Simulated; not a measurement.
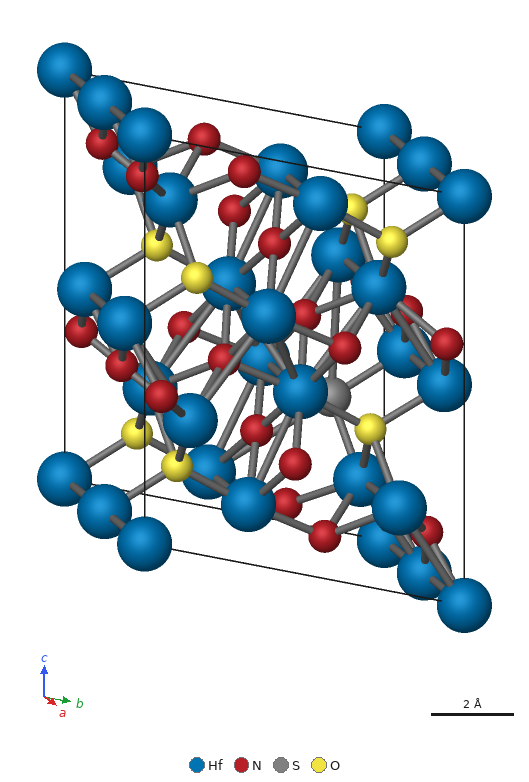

**Figure 1.** The starting structure (ball-and-stick view of the cell of the calculation, seen slightly off an axis). An atom can appear more than once, as a periodic image.

Hf$_{20}$SN$_{20}$O$_{7}$: geometry relaxation (part 1 of 3)

System: Hf$_{20}$SN$_{20}$O$_{7}$ (defect cell, 48 atoms in the cell).
Method: DFT PBE, scalar-relativistic, plane waves, PAW, spin-polarised.

The structure derives from a Materials Project entry.

## Input
```yaml
crystal:
  lattice:
    - [0.0, -6.13496, 0.0]
    - [2.777507, 1.53374, 8.786681]
    - [-10.419142, 0.0, 0.0]
  atoms:
    - { symbol: Hf, position: [0.105838, 0.423352, 0.09763] }
    - { symbol: Hf, position: [0.355838, 0.423352, 0.59763] }
    - { symbol: Hf, position: [0.605838, 0.423353, 0.09763] }
    - { symbol: Hf, position: [0.855838, 0.423352, 0.59763] }
    - { symbol: Hf, position: [0.201733, 0.806932, 0.701188] }
    - { symbol: Hf, position: [0.701733, 0.806932, 0.701188] }
    - { symbol: Hf, position: [0.4581092449, 0.8113500197, 0.1938252177], spin: 0.5 }
    - { symbol: Hf, position: [0.9507101743, 0.8088522532, 0.2019162146], spin: 0.5 }
    - { symbol: Hf, position: [0.048267, 0.193068, 0.798811] }
    - { symbol: Hf, position: [0.548267, 0.193068, 0.798812] }
    - { symbol: Hf, position: [0.298267, 0.193068, 0.298812] }
    - { symbol: Hf, position: [0.798267, 0.193068, 0.298812] }
    - { symbol: Hf, position: [0.147287484, 0.5827015388, 0.4050415906], spin: 0.5 }
    - { symbol: Hf, position: [0.394162, 0.576648, 0.902369] }
    - { symbol: Hf, position: [0.644162, 0.576648, 0.40237] }
    - { symbol: Hf, position: [0.894162, 0.576648, 0.90237] }
    - { symbol: Hf, position: [0.0, 0.0, 0.0] }
    - { symbol: Hf, position: [0.5, 0.0, 0.0] }
    - { symbol: Hf, position: [0.2394099594, 0.0029366142, 0.5023716999], spin: 0.5 }
    - { symbol: Hf, position: [0.75, 0.0, 0.5] }
    - { symbol: "N", position: [0.125, 0.5, 0.75] }
    - { symbol: "N", position: [0.625, 0.5, 0.75] }
    - { symbol: "N", position: [0.3850910747, 0.5043185307, 0.2551614709] }
    - { symbol: "N", position: [0.8778690918, 0.5014990043, 0.2510353491] }
    - { symbol: "N", position: [0.0095836044, 0.0502525081, 0.3698593299] }
    - { symbol: "N", position: [0.262974, 0.051895, 0.870665] }
    - { symbol: "N", position: [0.5178388181, 0.049256086, 0.367218008] }
    - { symbol: "N", position: [0.762974, 0.051895, 0.870665] }
    - { symbol: "N", position: [0.088023, 0.352092, 0.437508] }
    - { symbol: "N", position: [0.338023, 0.352092, 0.937508] }
    - { symbol: "N", position: [0.588023, 0.352092, 0.437508] }
    - { symbol: "N", position: [0.838023, 0.352092, 0.937508] }
    - { symbol: "N", position: [0.155231933, 0.6543243974, 0.0613952481] }
    - { symbol: "N", position: [0.411977, 0.647908, 0.562491] }
    - { symbol: "N", position: [0.661977, 0.647908, 0.062492] }
    - { symbol: "N", position: [0.911977, 0.647908, 0.562492] }
    - { symbol: "N", position: [0.2329812699, 0.9464751954, 0.1302594932] }
    - { symbol: "N", position: [0.487026, 0.948105, 0.629335] }
    - { symbol: "N", position: [0.737026, 0.948105, 0.129335] }
    - { symbol: "N", position: [0.987026, 0.948105, 0.629335] }
    - { symbol: S, position: [0.1933220404, 0.7854838957, 0.3497033332], spin: 0.5 }
    - { symbol: O, position: [0.446779, 0.787116, 0.848567] }
    - { symbol: O, position: [0.6927465488, 0.7830674161, 0.34944479] }
    - { symbol: O, position: [0.946779, 0.787116, 0.848567] }
    - { symbol: O, position: [0.053221, 0.212884, 0.151432] }
    - { symbol: O, position: [0.303221, 0.212884, 0.651432] }
    - { symbol: O, position: [0.553221, 0.212883, 0.151432] }
    - { symbol: O, position: [0.803221, 0.212884, 0.651433] }
magnetization:
  spin_polarized: true
basis:
  ecutwfc: 420
  fft_grid_basis: typed
kpoints:
  mp_grid: { grid: [2, 2, 1] }
hamiltonian:
  xc: pbe
  pseudopotentials: { kind: paw }
scf:
  occupations: { method: gaussian, width: 0.05 }
output:
  forces: true
  stress: false
  eigenvalues: false
  bader: false
  write_density: false
  volumetric_format: npy
  populations: true
relax:
  adjacent_minimum: "off"
  max_steps: 30
  f_tol: 0.05
```

Hardware: 4 threads of Intel Xeon (Granite Rapids), 32 GiB of memory available, shared host.

Launched with:
```bash
dft run input.yaml --threads 4 --pin off --max-ram 10240MiB --backend cpu --events-out ev --progress --plain --runs-dir out
```

## Output
```
settings of this run that can trade accuracy for cost: output.eigenvalues: false. Do not mix this run's numbers with those of runs without the same settings; the input reference describes each key
Engine: dft, x86_64-unknown-linux-gnu
Pseudopotentials: kind: paw
Pseudopotential: Hf, paw, valence charge 26, recommended cutoff 420 eV (normal), Hf.paw
Pseudopotential: N, paw, valence charge 5, recommended cutoff 420 eV (normal), N.paw
Pseudopotential: S, paw, valence charge 6, recommended cutoff 420 eV (normal), S.paw
Pseudopotential: O, paw, valence charge 6, recommended cutoff 420 eV (normal), O.paw
Functional definition: PBE
  parameter kappa = 0.804
  parameter beta = 0.06672455060314922
  exchange = pbe_x(kappa = kappa, mu = beta*pi^2/3)
  correlation = pbe_c(beta = beta)
Crystal: 48 atoms, lattice volume = 561.654 Å³
Basis set: ecut = 420 eV, 10975 PW (Γ), exchange–correlation on 90×128×144 points (8 copies of the dense FFT grid, shifted against one another)
Bands: 403, of which v1, the nominal top of the filled ones, is band 334 counted from 1 (333 counted from 0)
Symmetry: 1 space group operations
Space group: P1 (ITA 1), of the structure as read, at distance tolerance 8.3e-5 Å
Magnetic group: BNS 1.1 (UNI 1), of the structure as read, at distance tolerance 8.3e-5 Å
k-points: 4
Non-local potential: Hf, projectors of the file, l = 0: 3, l = 1: 2, l = 2: 2, l = 3: 3
Non-local potential: N, projectors of the file, l = 0: 2, l = 1: 2, l = 2: 1
Non-local potential: S, projectors of the file, l = 0: 2, l = 1: 2, l = 2: 2
Non-local potential: O, projectors of the file, l = 0: 2, l = 1: 2, l = 2: 1
PAW form: soft (Blöchl's): semilocal exchange-correlation on the pseudo side does not see the compensation charge
PAW one-centre angular grid: Hf, 590 points (default); XC on 64 Gauss nodes
PAW one-centre angular grid: N, 110 points (default); XC on 64 Gauss nodes
PAW one-centre angular grid: S, 110 points (default); XC on 64 Gauss nodes
PAW one-centre angular grid: O, 110 points (default); XC on 64 Gauss nodes
Initial density: superposition of atomic densities (chi_scale 0.1, normalization cell, long waves kept (reshape's long-wave potential 0.48 eV rms))
Starting moments: Σ|m| = 2.5 μB on 5 of 48 sites
Initial wavefunctions: pseudopotential atomic-orbital guess
Functional: x = pbe(κ = 0.804, μ = 0.2195149727645171), c = pbe(β = 0.06672455060314922)
SCF iter   1: F=—  HF=-327070.962642 eV  |F-HF|=—  |Δ(HF+E_count)|=         —  Δρ=5.55e-2 (↑5.45e-2 ↓5.55e-2)  dr2=1.12e2  dr2_m=1.09e-1  M=0.513 μB ∫|m|=0.939 μB  β_m=0.30  ethr=3.10e-3  ⟨swp⟩=5.6  Hψ=9694  notcnv=0  defer=219
Mixer restart at iter 1: flushing history
preconditioner: auto → Resta (q_TF=auto, 2.808 Å⁻¹)  ε∞=5.7  [insulator: Δε(μ)=0.076 eV  Ē_g=18.030 eV  σ=0.050 eV  W_gap=0.72  n_scr=222 (ndim 8)  ℏωp=39.3 eV  f_vac=0.000  D(μ)=3.63/eV (n_scr^D=8)  ε∞_Penn≈5.7]
spin=Collinear: Resta preconditioning applied to the charge; magnetization (m = ρ↑ − ρ↓) channel mixes plain (no charge-response kernel on spin).
SCF iter   2: F=—  HF=-327057.148762 eV  |F-HF|=—  |Δ(HF+E_count)|=    1.38e1  Δρ=2.64e-2 (↑2.52e-2 ↓2.64e-2)  dr2=2.66e1  dr2_m=6.20e-2  M=0.479 μB ∫|m|=0.813 μB  β_m=0.40  ethr=3.10e-3  ⟨swp⟩=2.0  Hψ=5799  notcnv=0  defer=497
SCF iter   3: F=—  HF=-327054.740477 eV  |F-HF|=—  |Δ(HF+E_count)|=    2.41e0  Δρ=1.46e-2 (↑1.40e-2 ↓1.46e-2)  dr2=5.96e0  dr2_m=2.00e-2  M=0.355 μB ∫|m|=0.582 μB  β_m=0.57  ethr=3.10e-3  ⟨swp⟩=2.6  Hψ=3877  notcnv=0  defer=482
SCF iter   4: F=—  HF=-327053.880823 eV  |F-HF|=—  |Δ(HF+E_count)|=   8.60e-1  Δρ=4.46e-3 (↑4.46e-3 ↓4.37e-3)  dr2=5.90e-1  dr2_m=1.48e-3  M=0.144 μB ∫|m|=0.264 μB  β_m=0.60  ethr=8.93e-4  ⟨swp⟩=3.0  Hψ=4808  notcnv=0  defer=485
SCF iter   5: F=—  HF=-327053.794881 eV  |F-HF|=—  |Δ(HF+E_count)|=   8.59e-2  Δρ=1.86e-3 (↑1.82e-3 ↓1.86e-3)  dr2=9.41e-2  dr2_m=4.41e-4  M=0.082 μB ∫|m|=0.148 μB  β_m=0.73  ethr=8.83e-5  ⟨swp⟩=2.2  Hψ=5741  notcnv=0  defer=496
SCF iter   6: F=—  HF=-327053.820872 eV  |F-HF|=—  |Δ(HF+E_count)|=         —  Δρ=8.29e-4 (↑8.22e-4 ↓8.29e-4)  dr2=1.34e-2  dr2_m=7.26e-5  M=0.037 μB ∫|m|=0.065 μB  β_m=0.73  ethr=1.41e-5  ⟨swp⟩=2.0  Hψ=5945  notcnv=0  defer=496
SCF iter   7: F=—  HF=-327053.819257 eV  |F-HF|=—  |Δ(HF+E_count)|=   1.62e-3  Δρ=3.30e-4 (↑3.12e-4 ↓3.30e-4)  dr2=2.28e-3  dr2_m=1.60e-5  M=0.020 μB ∫|m|=0.034 μB  β_m=0.61  ethr=2.01e-6  ⟨swp⟩=2.0  Hψ=5897  notcnv=0  defer=496
SCF iter   8: F=—  HF=-327053.816720 eV  |F-HF|=—  |Δ(HF+E_count)|=   2.54e-3  Δρ=1.88e-4 (↑1.72e-4 ↓1.88e-4)  dr2=7.77e-4  dr2_m=1.07e-5  M=0.016 μB ∫|m|=0.028 μB  β_m=0.81  ethr=3.41e-7  ⟨swp⟩=2.0  Hψ=5896  notcnv=0  defer=496
SCF iter   9: F=—  HF=-327053.817195 eV  |F-HF|=—  |Δ(HF+E_count)|=   4.75e-4  Δρ=9.07e-5 (↑8.89e-5 ↓9.07e-5)  dr2=1.78e-4  dr2_m=1.58e-6  M=0.006 μB ∫|m|=0.011 μB  β_m=0.75  ethr=1.16e-7  ⟨swp⟩=2.0  Hψ=5786  notcnv=0  defer=496
SCF iter  10: F=-327053.817207 eV  HF=-327053.817215 eV  |F-HF|=7.17e-6  |Δ(HF+E_count)|=   1.99e-5  Δρ=3.12e-5 (↑3.01e-5 ↓3.12e-5)  dr2=2.03e-5  dr2_m=3.09e-7  M=0.003 μB ∫|m|=0.005 μB  ethr=9.36e-9  ⟨swp⟩=2.2  Hψ=10904  notcnv=0
WARN: the starting moments were not kept: the SCF closed with an absolute magnetisation of 5.0e-3 μB, where they sum to 2.5 μB in size (5 sites). That is at most 0.1 of that sum. Measured as dr2_m measures the in/out step, that magnetisation stands 3.7e-7 eV from none, at or under the dr2_threshold of 6.3e-5 eV: it is no larger than a step whose dr2_m would equal this threshold. The system may hold no moment; this SCF shows only that its start led to no more than that. To try another start: raise the starting moments (crystal.atoms[].spin, magnetization.per_species, magnetization.initial_magnetization, or on a non-collinear deck that types none of these the spinor_matrix: blocks that start its atoms; where the total moment is fixed, keep their sum and leave initial_magnetization as it is; typed ones take the place of any that the run laid by itself, positive ones on a crystal's lanthanoids without a Hubbard term where scf.initial_density.shell_occupations: [] is typed) or, if the notice of its spin-set hold's release reads "site moments contracting" or "site moments show no strong build", lengthen the hold (scf.mixing.spin_hold: { on: { confirm: 4 } }). Each may lead to a state that holds a moment. A second SCF, from the converged charge density, with the starting moments and any scf.initial_density.shell_occupations laid on it anew, would have followed, and was not run: the deck does not ask for one (magnetization.retry_lost_moments is false, the default). To let it run, set magnetization.retry_lost_moments: true and run the deck again, where that key's refused combinations let it; where memory then withholds it, that run's warning says so.
SCF 1 converged in 10 iterations: F = -327053.817207 eV  dr2 = 2.03e-5
  greatest PAW one-centre occupation: 0.999 electrons in one spin orbital (limit 2), on the Hf atom at site 19 (counted from 0), in its partial waves of l = 0
relax step   1: F+E_penalty+E_count = -327053.81720736 eV  Δ(F+E_penalty+E_count) = +0.000e0 eV  max|allowed force component| = 6.938e0 eV/Å  Δτ_max = 0.0000 Å  (10 SCF iters, dr2 threshold 6.25e-5 eV, accepted)
Initial density: handed on by an earlier stage of this run
Starting moments: Σ|m| = 2.5 μB on 5 of 48 sites; this step starts from the density that it was given
Initial wavefunctions: those handed on with the density
iter 1 solved again at ethr=1.15e-4 eV; its pass at ethr=3.10e-3 eV (dr2=7.65e-1 eV) is discarded
SCF iter   1: F=—  HF=-327055.898359 eV  |F-HF|=—  |Δ(HF+E_count)|=         —  Δρ=7.29e-3 (↑6.97e-3 ↓7.29e-3)  dr2=7.68e-1  dr2_m=5.86e-2  M=-0.007 μB ∫|m|=0.064 μB  β_m=0.30  ethr=1.15e-4  ⟨swp⟩=1.0  Hψ=11137  notcnv=0  defer=490
preconditioner: auto → Kerker (q_TF=auto, 2.808 Å⁻¹)  [metal: Δε(μ)=0.035 eV  Ē_g=17.659 eV  σ=0.050 eV  W_gap=0.38  n_scr=222 (ndim 8)  ℏωp=39.3 eV  f_vac=0.007  D(μ)=12.16/eV (n_scr^D=66)]
spin=Collinear: Kerker preconditioning applied to the charge; magnetization (m = ρ↑ − ρ↓) channel mixes plain (no charge-response kernel on spin).
SCF iter   2: F=—  HF=-327055.929017 eV  |F-HF|=—  |Δ(HF+E_count)|=   3.07e-2  Δρ=5.24e-3 (↑5.00e-3 ↓5.24e-3)  dr2=4.52e-1  dr2_m=3.12e-2  M=-0.005 μB ∫|m|=0.048 μB  β_m=0.65  ethr=1.15e-4  ⟨swp⟩=2.0  Hψ=3245  notcnv=0  defer=492
SCF iter   3: F=—  HF=-327055.954728 eV  |F-HF|=—  |Δ(HF+E_count)|=   2.57e-2  Δρ=8.11e-4 (↑8.09e-4 ↓8.11e-4)  dr2=8.22e-2  dr2_m=9.28e-5  M=-0.001 μB ∫|m|=0.005 μB  β_m=0.69  ethr=6.77e-5  ⟨swp⟩=2.0  Hψ=5804  notcnv=0  defer=492
SCF iter   4: F=—  HF=-327055.946476 eV  |F-HF|=—  |Δ(HF+E_count)|=   8.25e-3  Δρ=5.60e-4 (↑5.24e-4 ↓5.60e-4)  dr2=3.93e-2  dr2_m=8.67e-5  M=-0.001 μB ∫|m|=0.003 μB  β_m=0.84  ethr=1.23e-5  ⟨swp⟩=2.0  Hψ=4805  notcnv=0  defer=492
SCF iter   5: F=—  HF=-327055.942099 eV  |F-HF|=—  |Δ(HF+E_count)|=   4.38e-3  Δρ=3.46e-4 (↑3.46e-4 ↓3.44e-4)  dr2=8.68e-3  dr2_m=1.94e-6  M=-0.000 μB ∫|m|=0.001 μB  β_m=0.68  ethr=5.88e-6  ⟨swp⟩=2.0  Hψ=5754  notcnv=0  defer=492
SCF iter   6: F=—  HF=-327055.938416 eV  |F-HF|=—  |Δ(HF+E_count)|=   3.68e-3  Δρ=1.85e-4 (↑1.84e-4 ↓1.85e-4)  dr2=2.12e-3  dr2_m=5.73e-6  M=-0.000 μB ∫|m|=0.001 μB  β_m=0.77  ethr=1.30e-6  ⟨swp⟩=2.5  Hψ=5900  notcnv=0  defer=492
SCF iter   7: F=—  HF=-327055.940106 eV  |F-HF|=—  |Δ(HF+E_count)|=   1.69e-3  Δρ=1.01e-4 (↑1.00e-4 ↓1.01e-4)  dr2=6.48e-4  dr2_m=2.96e-8  M=-0.000 μB ∫|m|=0.000 μB  β_m=0.89  ethr=3.18e-7  ⟨swp⟩=2.0  Hψ=5427  notcnv=0  defer=492
SCF iter   8: F=—  HF=-327055.940199 eV  |F-HF|=—  |Δ(HF+E_count)|=   9.29e-5  Δρ=8.03e-5 (↑7.99e-5 ↓8.03e-5)  dr2=2.60e-4  dr2_m=2.00e-8  M=-0.000 μB ∫|m|=0.000 μB  β_m=0.84  ethr=9.70e-8  ⟨swp⟩=2.0  Hψ=5346  notcnv=0  defer=492
SCF iter   9: F=-327055.940094 eV  HF=-327055.940164 eV  |F-HF|=7.03e-5  |Δ(HF+E_count)|=   3.51e-5  Δρ=3.19e-5 (↑3.17e-5 ↓3.19e-5)  dr2=6.34e-5  dr2_m=1.85e-8  M=-0.000 μB ∫|m|=0.000 μB  ethr=1.50e-8  ⟨swp⟩=3.0  Hψ=11056  notcnv=0
the starting moments were not kept: the SCF closed with an absolute magnetisation of 7.4e-5 μB, where they sum to 2.5 μB in size (5 sites). That is at most 0.1 of that sum. Measured as dr2_m measures the in/out step, that magnetisation stands 5.1e-10 eV from none, at or under the dr2_threshold of 1.0e-4 eV: it is no larger than a step whose dr2_m would equal this threshold.
SCF 2 converged in 9 iterations: F = -327055.940094 eV  dr2 = 6.34e-5
[... from here on the iterations of each SCF are left out, up to the last one ...]
relax step   2: F+E_penalty+E_count = -327055.94009356 eV  Δ(F+E_penalty+E_count) = -2.123e0 eV  max|allowed force component| = 1.778e0 eV/Å  Δτ_max = 0.1947 Å  (9 SCF iters, dr2 threshold 1.00e-4 eV, accepted)
preconditioner: auto → Kerker (q_TF=auto, 2.808 Å⁻¹)  [metal: Δε(μ)=0.021 eV  Ē_g=17.681 eV  σ=0.050 eV  W_gap=0.23  n_scr=222 (ndim 8)  ℏωp=39.3 eV  f_vac=0.007  D(μ)=11.94/eV (n_scr^D=66)]
spin=Collinear: Kerker preconditioning applied to the charge; magnetization (m = ρ↑ − ρ↓) channel mixes plain (no charge-response kernel on spin).
the starting moments were not kept: the SCF closed with an absolute magnetisation of 1.1e-4 μB, where they sum to 2.5 μB in size (5 sites). That is at most 0.1 of that sum. Measured as dr2_m measures the in/out step, that magnetisation stands 3.9e-10 eV from none, at or under the dr2_threshold of 1.0e-4 eV: it is no larger than a step whose dr2_m would equal this threshold.
SCF 3 converged in 9 iterations: F = -327056.532638 eV  dr2 = 4.76e-5
relax step   3: F+E_penalty+E_count = -327056.53263799 eV  Δ(F+E_penalty+E_count) = -5.925e-1 eV  max|allowed force component| = 6.618e-1 eV/Å  Δτ_max = 0.2000 Å  (9 SCF iters, dr2 threshold 1.00e-4 eV, accepted)
preconditioner: auto → Kerker (q_TF=auto, 2.772 Å⁻¹)  [metal: Δε(μ)=0.005 eV  Ē_g=17.691 eV  σ=0.050 eV  W_gap=0.06  n_scr=204 (ndim 8)  ℏωp=39.3 eV  f_vac=0.008  D(μ)=12.81/eV (n_scr^D=70)]
spin=Collinear: Kerker preconditioning applied to the charge; magnetization (m = ρ↑ − ρ↓) channel mixes plain (no charge-response kernel on spin).
the starting moments were not kept: the SCF closed with an absolute magnetisation of 1.3e-5 μB, where they sum to 2.5 μB in size (5 sites). That is at most 0.1 of that sum. Measured as dr2_m measures the in/out step, that magnetisation stands 1.8e-11 eV from none, at or under the dr2_threshold of 2.9e-5 eV: it is no larger than a step whose dr2_m would equal this threshold.
SCF 4 converged in 9 iterations: F = -327056.626472 eV  dr2 = 1.33e-5
```

Time and hardware: the run behind this (48 atoms in its input) needed 3.2 min (wall time) on 4 threads of Intel Xeon 6975P-C (Granite Rapids). The machine was shared, and the program was a development build.
